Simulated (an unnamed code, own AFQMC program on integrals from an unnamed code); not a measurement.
# N2H2 (singlet): quantum Monte Carlo beside coupled cluster at distance N1–N2 = 3.327 Å, cc-pVDZ, part 2 of 2

unnamed code, Gaussian basis, and an in-house AFQMC program on its integrals; all values are calculated; cc-pVDZ, frozen cores. Earlier steps stand in the parts before.

## 12. CCSDT(Q) on UHF

The input, in.yaml:

```yaml
crystal:
  periodic: [false, false, false]
  atoms:
    - {symbol: N, position_ang: [0.000000, -0.511490, 1.582912]}
    - {symbol: N, position_ang: [0.000000, 0.511490, -1.582912]}
    - {symbol: H, position_ang: [0.000000, 0.337431, 2.172140]}
    - {symbol: H, position_ang: [0.000000, -0.337431, -2.172140]}
basis:
  gaussian: {orbitals: cc-pVDZ}
magnetization: {spin_polarized: true, initial_magnetization: 0}
correlation: {method: ccsdt_q, electrons: outside_noble_gas}
```

Started as:

```console
$ dft run in.yaml --threads 1 --pin off --events-out ev --progress --plain --max-ram 1382MiB
```

Standard output (excerpt; [...] marks lines left out):

```text
Functional definition: HF
  name "HF"
  cite "Fock, Z. Phys. 61, 126 (1930) doi:10.1007/BF01340294"
  parent pbe
[...]
645 factors; integrals over basis functions are off by at most 1.6e-7 eV
[...]
mean field -2991.46427394 eV, -109.9342843801 hartree, gradient 8.6e-7 eV, S^2 2.025014; 14 other end points of the search recorded, 0 dependent functions left out
determinant -2991.46427394 eV, -109.9342843801 hartree, with singles and doubles -2998.17862820 eV, -110.1810323480 hartree
determinant -2989.66686794 eV, -109.8682309277 hartree, with singles and doubles -2996.99113289 eV, -110.1373927000 hartree
determinant -2989.66013552 eV, -109.8679835160 hartree, with singles and doubles -2996.98454639 eV, -110.1371506506 hartree
determinant -2989.64736446 eV, -109.8675141882 hartree, with singles and doubles -2996.98241484 eV, -110.1370723176 hartree
determinant -2985.55575763 eV, -109.7171504105 hartree, with singles and doubles -2993.68278671 eV, -110.0158132207 hartree
determinant -2985.43262383 eV, -109.7126253267 hartree, with singles and doubles -2993.59898935 eV, -110.0127337245 hartree
determinant -2982.84534636 eV, -109.6175446336 hartree, with singles and doubles -2992.90489411 eV, -109.9872261949 hartree
determinant -2977.63488229 eV, -109.4260636107 hartree, with singles and doubles -2992.68919992 eV, -109.9792995794 hartree
2 core orbitals not correlated: weight in the atoms' cores, before any rotation towards them, 1.000 or more for the frozen orbitals, at most 0.000 for the correlated occupied ones
reference -2991.46427394 eV, -109.9342843801 hartree; 6, 6 occupied and 30, 30 virtual orbitals, 645 factors
second order -5.65215187 eV of doubles, -0.00000000 eV of singles
cycle   1  -6.45027668 eV  change   -8.0e-1 eV  update   5.2e-2
[...]
cycle  77  -6.81398958 eV  change    5.9e-8 eV  update   1.2e-6
perturbative correction -0.00617708 eV, -0.0002270034 hartree
Total energy: -2998.28444060 eV, -110.1849208818 hartree
```

Run time: 26 s. Hardware: 1 thread of AMD EPYC 9R45 (Zen 5), shared host; peak memory 0.36 GiB.

From the report: ⟨S²⟩ of the determinant 2.025 (pure singlet: 0.00); correlation -6.8202 eV; T1 0.009; largest double amplitude 0.05. The determinant of CCSDT(Q) (⟨S²⟩ 2.03) is far from a pure spin state, so its energy mixes those of several spin states; high orders of coupled cluster remove much of that, low ones don't.

## 13. Phaseless AFQMC, CISD trial on UHF

It reads the integrals that the CCSD(T) run on this determinant wrote.

Started as:

```console
$ afqmc ham --method phaseless --trial cisd --walkers 60 --populations 1 --least-time 40 --time-step 0.005 --steps-per-block 50 --equilibration-blocks 40 --max-blocks 300 --target-error 0.00084 --factor-cut 1e-05 --start spin_pure --seed 3409 --release-times 0.24,0.51,0.99,1.62,2.4 --release-step 0.03 --release-every 4 --taylor-order 6
```

Standard output:

```text
orbitals 36  electrons 6 6  factors 243 of 363
reference energy -109.93428391 Eh
CCSD correlation -0.24676339 Eh in 16 cycles, weight of the determinant in the CISD state 0.9170
energy of the start -110.177108 Eh
 block  time / (1/Eh)  mean weight  energy / Eh
     1     0.250  0.9998  -110.176478
     2     0.500  1.0023  -110.181414
     3     0.750  1.0014  -110.183240
     4     1.000  0.9994  -110.182347
     5     1.250  1.0020  -110.183430
     6     1.500  1.0011  -110.186493
     7     1.750  1.0001  -110.183930
     8     2.000  1.0010  -110.187106
     9     2.250  1.0011  -110.182990
    10     2.500  1.0027  -110.184095
    11     2.750  0.9984  -110.182088
    16     4.000  1.0025  -110.186042
    21     5.250  1.0009  -110.186862
    26     6.500  0.9967  -110.183184
    31     7.750  1.0012  -110.185102
    36     9.000  1.0004  -110.184646
    41    10.250  1.0002  -110.187132
    46    11.500  1.0017  -110.183040
    51    12.750  1.0007  -110.184537
    56    14.000  0.9987  -110.184570
    61    15.250  1.0004  -110.190867
    66    16.500  0.9996  -110.185216
    71    17.750  1.0028  -110.190185
    76    19.000  1.0005  -110.186826
    81    20.250  0.9997  -110.182861
    86    21.500  1.0023  -110.189071
    91    22.750  1.0022  -110.185831
    96    24.000  0.9995  -110.184691
   101    25.250  1.0001  -110.192934
   106    26.500  0.9996  -110.182089
   111    27.750  0.9993  -110.184327
   116    29.000  1.0015  -110.187797
   121    30.250  1.0011  -110.203693
   126    31.500  0.9997  -110.184893
   131    32.750  1.0011  -110.183640
   136    34.000  1.0018  -110.184534
   141    35.250  1.0009  -110.186407
   146    36.500  0.9950  -110.190269
   151    37.750  0.9996  -110.185509
   156    39.000  1.0010  -110.185543
   161    40.250  1.0009  -110.181914
   166    41.500  1.0006  -110.183151
   171    42.750  0.9980  -110.180585
   176    44.000  0.9980  -110.191737
   181    45.250  0.9972  -110.184226
   186    46.500  1.0039  -110.185670
   191    47.750  1.0020  -110.184508
   196    49.000  0.9969  -110.185020
blocks merged  error / Eh  count
     1  0.000238  160
     2  0.000267  80
     4  0.000292  40
     8  0.000286  20
    16  0.000248  10
released: time / (1/Eh)  energy / Eh  error  mean overlap
  0.24  -110.184784  0.000304  1.0044
  0.51  -110.185298  0.000308  0.9980
  0.99  -110.185356  0.000389  0.9848
  1.62  -110.184631  0.000362  1.0246
  2.40  -110.185601  0.000650  0.9682
energy -110.185052 +/- 0.000292 Eh
```

Energy -2998.2880 ± 0.0079 eV. Caveats: constraint bias not in the error.

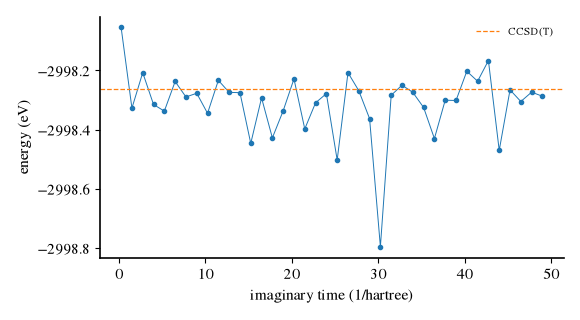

Block energies along the walk.

## 14. AFQMC on the ladder

On the UHF determinant, counted from CCSDT(Q) (a yardstick, not exact):

```csv
level,energy (eV),from CCSDT(Q) (kcal/mol),statistical error (kcal/mol)
HF,-2991.4643,+157.28,
MP2,-2997.1164,+26.94,
CCSD,-2998.1790,+2.43,
CCSD(T),-2998.2624,+0.51,
CCSDT(Q),-2998.2844,0.00,
"Phaseless AFQMC, CISD trial, step 0.005, 60 walkers",-2998.2880,-0.08,0.18
```

The functionals' totals stand on their own zeros and serve differences with other points: PBE -3001.461 eV; r2SCAN -3003.900 eV; PBE0 -3002.027 eV; B3LYP -3005.447 eV; wB97M-V -3004.171 eV; B2PLYP -3002.657 eV.

## 15. Summary of results

The summary covers parts 1 to 2.

| quantity | value |
| --- | --- |
| CCSD(T) on UHF from CCSDT(Q) | +0.51 kcal/mol |
| Phaseless AFQMC, CISD trial on UHF from CCSDT(Q) | -0.08 ± 0.18 kcal/mol |

What this shows: On UHF the phaseless walk with the CISD trial lies -0.08 kcal/mol from CCSDT(Q), within three error bars. Error bars are statistical and leave out the constraint, the time step and what remains of the start.
